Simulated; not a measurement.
# C2H2F6OTi: one molecule under many settings

Aim: run C2H2F6OTi under a spread of inputs, and see what each costs and gives.

Program: an electronic-structure code, Gaussian basis. Level of theory: the settings change from run to run. These are calculated values, not measurements.

## Step 1: The molecule

The structure was relaxed beforehand with PBE0-D4 in a triple-zeta def2 set.

SMILES `FC(F)(F)C[O][Ti]([F])([F])[F]`, 12 atoms, charge 0, spin multiplicity 1.

Atoms are counted from 1 here; the program's logs count them from 0.

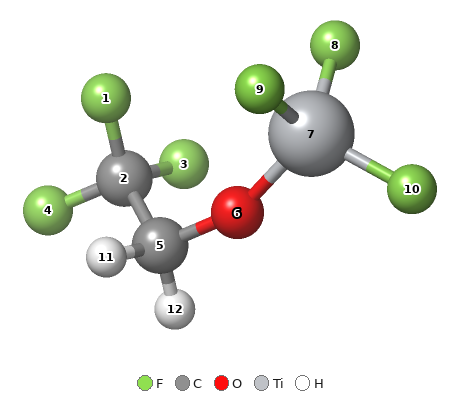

The structure; fluorine green, carbon grey, oxygen red, titanium light grey, hydrogen white; atoms are numbered from 1 in the order of the file.

## Step 2: PBE0-DH/def2-mTZVPP

The input, in.yaml:

```yaml
crystal:
  periodic: [false, false, false]
  atoms:
    - {symbol: F, position_ang: [0.997741, 1.293017, -1.104885]}
    - {symbol: C, position_ang: [-0.166553, 0.758192, -1.484274]}
    - {symbol: F, position_ang: [0.103862, -0.354215, -2.166512]}
    - {symbol: F, position_ang: [-0.770864, 1.617129, -2.308330]}
    - {symbol: C, position_ang: [-1.060246, 0.482395, -0.289369]}
    - {symbol: O, position_ang: [-0.438015, -0.369713, 0.603302]}
    - {symbol: Ti, position_ang: [0.854668, -1.069216, 1.569015]}
    - {symbol: F, position_ang: [2.149294, -1.621039, 0.533900]}
    - {symbol: F, position_ang: [1.473095, 0.147688, 2.663594]}
    - {symbol: F, position_ang: [0.211769, -2.413326, 2.488014]}
    - {symbol: H, position_ang: [-1.290214, 1.440661, 0.186291]}
    - {symbol: H, position_ang: [-1.987537, 0.033327, -0.656845]}
basis:
  gaussian: {orbitals: def2-mTZVPP}
hamiltonian: {xc: {name: PBE0-DH}}
output: {forces: true}
```

On the command line:

```bash
> dft run in.yaml --threads 4 --pin off --events-out ev --progress --plain --max-ram 66560MiB --backend cpu
```

The program printed:

```text
Functional definition: PBE0-DH
  name "PBE0-DH"
  cite "Brémond & Adamo, J. Chem. Phys. 135, 024106 (2011) doi:10.1063/1.3604569"
  cite "Perdew, Burke & Ernzerhof, Phys. Rev. Lett. 77, 3865 (1996) doi:10.1103/PhysRevLett.77.3865"
  parameter a = 1/2
  parameter c = 1/8
  exchange = (1 - a)*pbe_x + a*exact_x
  correlation = (1 - c)*pbe_c + c*(mp2_os + mp2_ss)
2253 factors; integrals over basis functions are off by at most 9.1e-4 eV
mean field evaluation 1: about -43536.4686 eV, gradient 8.9e1 eV
mean field evaluation 2: about -43536.5105 eV, gradient 8.9e1 eV
mean field evaluation 4: about -43547.3671 eV, gradient 3.5e1 eV
mean field evaluation 8: about -43548.9250 eV, gradient 7.4e-1 eV
mean field evaluation 16: about -43548.9301 eV, gradient 1.2e-3 eV
mean field -43548.93010307 eV, -1600.3936627626 hartree, gradient 4.4e-6 eV, S^2 0.000000; 0 other end points of the search recorded, 0 dependent functions left out
14 core orbitals not correlated: weight in the atoms' cores, before any rotation towards them, 1.000 or more for the frozen orbitals, at most 0.000 for the correlated occupied ones
reference -43548.93011790 eV, -1600.3936633078 hartree; 35, 35 occupied and 200, 200 virtual orbitals, 2253 factors
second order -71.51342389 eV of doubles, -0.00000000 eV of singles
the calculation of the forces begins
Total energy: -43557.86929589 eV, -1600.7221720396 hartree
Atom 0 at     0.997741     1.293017    -1.104885 Å, force    -0.194720    -0.085417    -0.070023 eV/Å
Atom 1 at    -0.166553     0.758192    -1.484274 Å, force     0.054107    -0.022659    -0.012701 eV/Å
Atom 2 at     0.103862    -0.354215    -2.166512 Å, force    -0.044593     0.189368     0.100215 eV/Å
Atom 3 at    -0.770864     1.617129    -2.308330 Å, force     0.094048    -0.134997     0.128711 eV/Å
Atom 4 at    -1.060246     0.482395    -0.289369 Å, force    -0.029935     0.095919    -0.062490 eV/Å
Atom 5 at    -0.438015    -0.369713     0.603302 Å, force    -0.192873     0.073538    -0.158324 eV/Å
Atom 6 at     0.854668    -1.069216     1.569015 Å, force    -0.006593     0.040345    -0.024088 eV/Å
Atom 7 at     2.149294    -1.621039     0.533900 Å, force     0.171478    -0.073910    -0.133219 eV/Å
Atom 8 at     1.473095     0.147688     2.663594 Å, force     0.080096     0.152886     0.141083 eV/Å
Atom 9 at     0.211769    -2.413326     2.488014 Å, force    -0.087798    -0.169551     0.114916 eV/Å
Atom 10 at    -1.290214     1.440661     0.186291 Å, force     0.040482    -0.106911    -0.054847 eV/Å
Atom 11 at    -1.987537     0.033327    -0.656845 Å, force     0.116303     0.041389     0.030766 eV/Å
Dipole moment:    -0.524441     0.211995    -0.043191 e Å
```

Run time: 47 s. Hardware: 4 threads of AMD EPYC 7R13, shared host; peak memory 1.1 GiB.

Largest force 0.260 eV/Å, dipole 2.72 D.

## Step 3: B3LYP5/cc-pVTZ

in.yaml: that of step 2 with these lines changed.

```diff
@@ -16,4 +16,4 @@
 basis:
-  gaussian: {orbitals: def2-mTZVPP}
-hamiltonian: {xc: {name: PBE0-DH}}
+  gaussian: {orbitals: cc-pVTZ}
+hamiltonian: {xc: {name: B3LYP5}}
 output: {forces: true}
```

On the command line:

```bash
> dft run in.yaml --threads 4 --pin off --events-out ev --progress --plain --max-ram 66560MiB --backend cuda --devices 0, --max-vram 37GiB
```

The program printed:

```text
Functional definition: B3LYP5
  name "B3LYP5"
  cite "Stephens, Devlin, Chabalowski & Frisch, J. Phys. Chem. 98, 11623 (1994) doi:10.1021/j100096a001"
  cite "Becke, Phys. Rev. A 38, 3098 (1988) doi:10.1103/PhysRevA.38.3098"
  cite "Lee, Yang & Parr, Phys. Rev. B 37, 785 (1988) doi:10.1103/PhysRevB.37.785"
  cite "Vosko, Wilk & Nusair, Can. J. Phys. 58, 1200 (1980) doi:10.1139/p80-159"
  parameter a0 = 0.2
  parameter ax = 0.72
  parameter ac = 0.81
  exchange = (1 - a0 - ax)*slater_x + ax*b88_x + a0*exact_x
  correlation = (1 - ac)*vwn5_c + ac*lyp_c
the host takes the grids with the factors
2070 factors; their error is unknown
mean field evaluation 1: about -43563.4024 eV, gradient 9.5e1 eV
mean field evaluation 2: about -43316.1861 eV, gradient 4.5e2 eV
mean field evaluation 4: about -43575.3004 eV, gradient 2.8e1 eV
mean field evaluation 8: about -43576.5785 eV, gradient 1.2e-1 eV
mean field evaluation 16: about -43576.6740 eV, gradient 1.2e-3 eV
mean field -43576.67402067 eV, -1601.4132329293 hartree, gradient 3.6e-5 eV, S^2 0.000000; 0 other end points of the search recorded, 0 dependent functions left out
the calculation of the forces begins
reference -43576.67436051 eV, -1601.4132454181 hartree; 49, 49 occupied and 317, 317 virtual orbitals, 2070 factors
Total energy: -43576.67436051 eV, -1601.4132454181 hartree
Atom 0 at     0.997741     1.293017    -1.104885 Å, force     0.410109     0.200804     0.134825 eV/Å
Atom 1 at    -0.166553     0.758192    -1.484274 Å, force    -0.175810    -0.030497     0.176739 eV/Å
Atom 2 at     0.103862    -0.354215    -2.166512 Å, force     0.085855    -0.395269    -0.246504 eV/Å
Atom 3 at    -0.770864     1.617129    -2.308330 Å, force    -0.213744     0.302283    -0.288159 eV/Å
Atom 4 at    -1.060246     0.482395    -0.289369 Å, force    -0.340900     0.219255    -0.112676 eV/Å
Atom 5 at    -0.438015    -0.369713     0.603302 Å, force    -0.163856    -0.054939     0.023910 eV/Å
Atom 6 at     0.854668    -1.069216     1.569015 Å, force     0.002056    -0.027142     0.024072 eV/Å
Atom 7 at     2.149294    -1.621039     0.533900 Å, force     0.366106    -0.162786    -0.274501 eV/Å
Atom 8 at     1.473095     0.147688     2.663594 Å, force     0.173371     0.331478     0.305334 eV/Å
Atom 9 at     0.211769    -2.413326     2.488014 Å, force    -0.173142    -0.367218     0.251982 eV/Å
Atom 10 at    -1.290214     1.440661     0.186291 Å, force    -0.005075    -0.047999    -0.019645 eV/Å
Atom 11 at    -1.987537     0.033327    -0.656845 Å, force     0.035029     0.032029     0.024623 eV/Å
Dipole moment:    -0.519392     0.218110    -0.063300 e Å
```

Wall time 24 s (1 × H100 (card shared with other runs) with 4 threads of AMD EPYC 7R13, shared host); peak host memory 2.4 GiB.

Largest force 0.486 eV/Å, dipole 2.72 D.

## Step 4: wB97M-V/cc-pVTZ-DK

Options: multiplicity 3, the search for lower states set to light.

in.yaml: that of step 3 with these lines changed.

```diff
@@ -16,4 +16,5 @@
 basis:
-  gaussian: {orbitals: cc-pVTZ}
-hamiltonian: {xc: {name: B3LYP5}}
-output: {forces: true}
+  gaussian: {orbitals: cc-pVTZ-DK}
+magnetization: {spin_polarized: true, initial_magnetization: 2}
+hamiltonian: {xc: {name: wB97M-V}}
+scf: {lower_state_search: light}
```

The command is unchanged.

The program printed:

```text
Functional definition: wB97M-V
  name "wB97M-V"
  cite "Mardirossian & Head-Gordon, J. Chem. Phys. 144, 214110 (2016) doi:10.1063/1.4952647"
  cite "Becke, J. Chem. Phys. 107, 8554 (1997) doi:10.1063/1.475007"
  cite "Vydrov & Van Voorhis, J. Chem. Phys. 133, 244103 (2010) doi:10.1063/1.3521275"
  # Of w^i u^j: cxij and so on, Table III.
  parameter omega = 0.3/bohr
  parameter cx = 0.15
  parameter cx01 = 1.007
  parameter cx10 = 0.259
  parameter css00 = 0.443
  parameter css04 = -1.437
  parameter css10 = -4.535
  parameter css20 = -3.390
  parameter css43 = 4.278
  parameter cos00 = 1.000
  parameter cos10 = 1.358
  parameter cos20 = 2.924
  parameter cos21 = -8.812
  parameter cos60 = -1.390
  parameter cos61 = 9.142
  parameter b = 6.0
  parameter c = 0.01
  gx(w, u) = 1 - cx + cx01*u + cx10*w
  gss(w, u) = css00 + css04*u^4 + css10*w + css20*w^2 + css43*w^4*u^3
  gos(w, u) = cos00 + cos10*w + (cos20 + cos21*u)*w^2 + (cos60 + cos61*u)*w^6
  exchange = spin_sum(e_x_unif_sr(omega)*gx(b97_w, b97_u_x)) + cx*exact_x_sr(omega) + exact_x_lr(omega)
  correlation = spin_sum(e_c_pw_mod_same_spin*gss(b97_w, b97_u_same))
      + integral(e_c_pw_mod_opposite_spin*gos(b97_w_opposite, b97_u_opposite)) + vv10(b, c)
2050 factors; their error is unknown
400 factors; integrals over basis functions are off by at most 3.7e-5 eV
mean field evaluation 1: about -43696.1259 eV, gradient 5.8e1 eV
mean field evaluation 2: about -43689.2449 eV, gradient 8.2e1 eV
mean field evaluation 4: about -43707.7665 eV, gradient 5.3e0 eV
mean field evaluation 8: about -43708.0888 eV, gradient 3.9e-1 eV
mean field evaluation 16: about -43708.1084 eV, gradient 1.2e-1 eV
mean field evaluation 32: about -43708.2123 eV, gradient 8.7e-2 eV
mean field evaluation 64: about -43708.2197 eV, gradient 4.9e-1 eV
mean field -43708.30701497 eV, -1606.2506562454 hartree, gradient 4.5e-6 eV, S^2 2.004974; 6 other end points of the search recorded, 0 dependent functions left out
reference -43708.30710673 eV, -1606.2506596176 hartree; 50, 48 occupied and 316, 318 virtual orbitals, 2050 factors
Total energy: -43708.30710673 eV, -1606.2506596176 hartree
Relativity: scalar
```

Wall time 83 s (1 × H100 (card shared with other runs) with 4 threads of AMD EPYC 7R13, shared host); peak host memory 1.5 GiB.

⟨S²⟩ 2.005.

## Step 5: wB97X-V/cc-pVTZ-DK

This run has the search for lower states set to full.

in.yaml: that of step 4 with these lines changed.

```diff
@@ -17,4 +17,4 @@
   gaussian: {orbitals: cc-pVTZ-DK}
-magnetization: {spin_polarized: true, initial_magnetization: 2}
-hamiltonian: {xc: {name: wB97M-V}}
-scf: {lower_state_search: light}
+hamiltonian: {xc: {name: wB97X-V}}
+scf: {lower_state_search: full}
+output: {forces: true}
```

Launched as before.

The program printed:

```text
Functional definition: wB97X-V
  name "wB97X-V"
  cite "Mardirossian & Head-Gordon, Phys. Chem. Chem. Phys. 16, 9904 (2014) doi:10.1039/C3CP54374A"
  cite "Becke, J. Chem. Phys. 107, 8554 (1997) doi:10.1063/1.475007"
  cite "Vydrov & Van Voorhis, J. Chem. Phys. 133, 244103 (2010) doi:10.1063/1.3521275"
  parameter omega = 0.3/bohr
  parameter cx = 0.167
  parameter cx1 = 0.603
  parameter cx2 = 1.194
  parameter css0 = 0.556
  parameter css1 = -0.257
  parameter cos0 = 1.219
  parameter cos1 = -1.850
  parameter b = 6.0
  parameter c = 0.01
  exchange = spin_sum(e_x_unif_sr(omega)*poly(b97_u_x, 1 - cx, cx1, cx2)) + cx*exact_x_sr(omega) + exact_x_lr(omega)
  correlation = spin_sum(e_c_pw_same_spin*poly(b97_u_same, css0, css1))
      + integral(e_c_pw_opposite_spin*poly(b97_u_opposite, cos0, cos1)) + vv10(b, c)
2050 factors; their error is unknown
400 factors; integrals over basis functions are off by at most 3.7e-5 eV
mean field evaluation 1: about -43698.7788 eV, gradient 9.0e1 eV
mean field evaluation 2: about -43645.4826 eV, gradient 2.4e2 eV
mean field evaluation 4: about -43711.4952 eV, gradient 9.8e0 eV
mean field evaluation 8: about -43711.6354 eV, gradient 2.0e-1 eV
mean field evaluation 16: about -43711.7117 eV, gradient 1.3e-3 eV
mean field evaluation 32: about -43711.5908 eV, gradient 5.2e0 eV
mean field evaluation 64: about -43711.7117 eV, gradient 9.3e-3 eV
mean field -43711.71168732 eV, -1606.3757756467 hartree, gradient 1.1e-5 eV, S^2 0.000000; 3 other end points of the search recorded, 0 dependent functions left out
the calculation of the forces begins
reference -43711.71168344 eV, -1606.3757755040 hartree; 49, 49 occupied and 317, 317 virtual orbitals, 2050 factors
Total energy: -43711.71168344 eV, -1606.3757755040 hartree
Relativity: scalar
Atom 0 at     0.997741     1.293017    -1.104885 Å, force     0.281961     0.116075     0.114358 eV/Å
Atom 1 at    -0.166553     0.758192    -1.484274 Å, force    -0.139012    -0.031696     0.153869 eV/Å
Atom 2 at     0.103862    -0.354215    -2.166512 Å, force     0.065503    -0.275241    -0.144687 eV/Å
Atom 3 at    -0.770864     1.617129    -2.308330 Å, force    -0.133989     0.190595    -0.179588 eV/Å
Atom 4 at    -1.060246     0.482395    -0.289369 Å, force    -0.294917     0.238114    -0.166996 eV/Å
Atom 5 at    -0.438015    -0.369713     0.603302 Å, force     0.153127    -0.231771     0.220269 eV/Å
Atom 6 at     0.854668    -1.069216     1.569015 Å, force    -0.019441     0.020917    -0.030276 eV/Å
Atom 7 at     2.149294    -1.621039     0.533900 Å, force     0.054162    -0.021449    -0.036790 eV/Å
Atom 8 at     1.473095     0.147688     2.663594 Å, force     0.031261     0.040283     0.043578 eV/Å
Atom 9 at     0.211769    -2.413326     2.488014 Å, force    -0.014947    -0.051509     0.037761 eV/Å
Atom 10 at    -1.290214     1.440661     0.186291 Å, force     0.008025     0.003411    -0.003003 eV/Å
Atom 11 at    -1.987537     0.033327    -0.656845 Å, force     0.008268     0.002273    -0.008494 eV/Å
Dipole moment:    -0.503941     0.204988    -0.044957 e Å
```

It took 22 s on 1 × H100 (card shared with other runs) with 4 threads of AMD EPYC 7R13, shared host; peak host memory 1.1 GiB.

Largest force 0.414 eV/Å, dipole 2.62 D.

## Step 6: PBE-QIDH/def2-SVP

Options: charge -1, multiplicity 2.

in.yaml: that of step 5 with these lines changed.

```diff
@@ -16,5 +16,5 @@
 basis:
-  gaussian: {orbitals: cc-pVTZ-DK}
-hamiltonian: {xc: {name: wB97X-V}}
-scf: {lower_state_search: full}
-output: {forces: true}
+  gaussian: {orbitals: def2-SVP}
+total_charge: -1
+magnetization: {spin_polarized: true, initial_magnetization: 1}
+hamiltonian: {xc: {name: PBE-QIDH}}
```

On the command line:

```bash
> dft run in.yaml --threads 4 --pin off --events-out ev --progress --plain --max-ram 66560MiB --backend cpu
```

The program printed:

```text
Functional definition: PBE-QIDH
  name "PBE-QIDH"
  cite "Brémond, Sancho-García, Pérez-Jiménez & Adamo, J. Chem. Phys. 141, 031101 (2014) doi:10.1063/1.4890314"
  cite "Perdew, Burke & Ernzerhof, Phys. Rev. Lett. 77, 3865 (1996) doi:10.1103/PhysRevLett.77.3865"
  parameter a = 3^(-1/3)
  parameter c = 1/3
  exchange = (1 - a)*pbe_x + a*exact_x
  correlation = (1 - c)*pbe_c + c*(mp2_os + mp2_ss)
1638 factors; integrals over basis functions are off by at most 1.3e-3 eV
mean field evaluation 1: about -43490.8221 eV, gradient 4.8e1 eV
mean field evaluation 2: about -43490.9863 eV, gradient 4.8e1 eV
mean field evaluation 4: about -43499.7926 eV, gradient 1.5e1 eV
mean field evaluation 8: about -43503.2404 eV, gradient 6.1e0 eV
mean field evaluation 16: about -43503.5328 eV, gradient 1.3e-1 eV
mean field evaluation 32: about -43503.5357 eV, gradient 6.0e-4 eV
mean field evaluation 64: about -43503.5305 eV, gradient 4.9e-1 eV
mean field evaluation 96: about -43503.5117 eV, gradient 1.1e-1 eV
mean field -43503.53572446 eV, -1598.7254501184 hartree, gradient 3.5e-6 eV, S^2 0.751878; 8 other end points of the search recorded, 0 dependent functions left out
14 core orbitals not correlated: weight in the atoms' cores, before any rotation towards them, 1.000 or more for the frozen orbitals, at most 0.000 for the correlated occupied ones
reference -43503.53575384 eV, -1598.7254511980 hartree; 36, 35 occupied and 117, 118 virtual orbitals, 1638 factors
second order -55.10324356 eV of doubles, -0.00000000 eV of singles
Total energy: -43521.90350169 eV, -1599.4004534815 hartree
```

It took 42 s on 4 threads of AMD EPYC 7R13, shared host; peak memory 0.99 GiB.

⟨S²⟩ 0.752.

## Step 7: wPBEh/def2-mTZVP

Set apart from the defaults: atoms shaken by 0.15 Å.

The input, in.yaml:

```yaml
crystal:
  periodic: [false, false, false]
  atoms:
    - {symbol: F, position_ang: [1.055466, 1.307662, -0.993134]}
    - {symbol: C, position_ang: [-0.255599, 0.495791, -1.401435]}
    - {symbol: F, position_ang: [0.282967, -0.346019, -1.912727]}
    - {symbol: F, position_ang: [-0.781498, 1.715721, -2.114790]}
    - {symbol: C, position_ang: [-1.149429, 0.490293, -0.526709]}
    - {symbol: O, position_ang: [-0.254642, -0.545126, 0.765938]}
    - {symbol: Ti, position_ang: [0.832989, -1.258638, 1.406108]}
    - {symbol: F, position_ang: [2.191164, -1.459308, 0.496608]}
    - {symbol: F, position_ang: [1.410758, 0.138328, 2.765412]}
    - {symbol: F, position_ang: [0.207557, -2.218493, 2.490617]}
    - {symbol: H, position_ang: [-1.475649, 1.542367, 0.226974]}
    - {symbol: H, position_ang: [-2.146812, -0.054352, -0.672621]}
basis:
  gaussian: {orbitals: def2-mTZVP}
hamiltonian: {xc: {name: wPBEh}}
output: {forces: true}
```

The command is unchanged.

The program printed:

```text
Functional definition: wPBEh
  name "wPBEh"
  cite "Heyd, Scuseria & Ernzerhof, J. Chem. Phys. 118, 8207 (2003) doi:10.1063/1.1564060"
  cite "Krukau, Vydrov, Izmaylov & Scuseria, J. Chem. Phys. 125, 224106 (2006) doi:10.1063/1.2404663"
  cite "Heyd & Scuseria, J. Chem. Phys. 120, 7274 (2004) doi:10.1063/1.1668634"
  cite "Ernzerhof & Perdew, J. Chem. Phys. 109, 3313 (1998) doi:10.1063/1.476928"
  cite "Perdew, Burke & Ernzerhof, Phys. Rev. Lett. 77, 3865 (1996) doi:10.1103/PhysRevLett.77.3865"
  parent pbe
  parameter a = 0.25
  parameter omega = 0.11/bohr
  exchange = wpbe_x - a*pbe_x_sr(omega) + a*exact_x_sr(omega)
  correlation = pbe_c
1885 factors; their error is unknown
133 factors; integrals over basis functions are off by at most 2.3e-7 eV
mean field evaluation 1: about -43538.9319 eV, gradient 9.3e1 eV
mean field evaluation 2: about -43390.2770 eV, gradient 3.1e2 eV
mean field evaluation 4: about -43550.6205 eV, gradient 2.5e1 eV
mean field evaluation 8: about -43551.5337 eV, gradient 2.0e-1 eV
mean field evaluation 16: about -43551.7086 eV, gradient 1.2e-2 eV
mean field -43551.70859311 eV, -1600.4957703884 hartree, gradient 3.6e-5 eV, S^2 0.000000; 0 other end points of the search recorded, 0 dependent functions left out
the calculation of the forces begins
reference -43551.70863479 eV, -1600.4957719202 hartree; 49, 49 occupied and 166, 166 virtual orbitals, 1885 factors
Total energy: -43551.70863479 eV, -1600.4957719202 hartree
Atom 0 at     1.055466     1.307662    -0.993134 Å, force    -2.380746    -1.070694     0.623126 eV/Å
Atom 1 at    -0.255599     0.495791    -1.401435 Å, force     7.220152    16.453501    -1.500261 eV/Å
Atom 2 at     0.282967    -0.346019    -1.912727 Å, force     4.336298   -11.371801    -7.846504 eV/Å
Atom 3 at    -0.781498     1.715721    -2.114790 Å, force    -0.146828    -2.625211    -0.865212 eV/Å
Atom 4 at    -1.149429     0.490293    -0.526709 Å, force   -10.723971     0.271473    14.466813 eV/Å
Atom 5 at    -0.254642    -0.545126     0.765938 Å, force   -16.227900    10.402436   -11.443621 eV/Å
Atom 6 at     0.832989    -1.258638     1.406108 Å, force    14.289744     1.111146     8.688512 eV/Å
Atom 7 at     2.191164    -1.459308     0.496608 Å, force     4.743541    -1.425530    -3.709121 eV/Å
Atom 8 at     1.410758     0.138328     2.765412 Å, force    -0.688483    -1.788630    -1.952098 eV/Å
Atom 9 at     0.207557    -2.218493     2.490617 Å, force    -3.902131    -6.939161     6.291494 eV/Å
Atom 10 at    -1.475649     1.542367     0.226974 Å, force     1.732354    -3.457581    -2.727365 eV/Å
Atom 11 at    -2.146812    -0.054352    -0.672621 Å, force     1.747970     0.440051    -0.025763 eV/Å
Dipole moment:    -1.420339    -0.403155    -1.138898 e Å
```

Wall time 8.6 s (4 threads of AMD EPYC 7R13, shared host); peak memory 0.94 GiB.

Largest force 22.417 eV/Å, dipole 8.96 D.

(Part 1 of 2 ends here.)
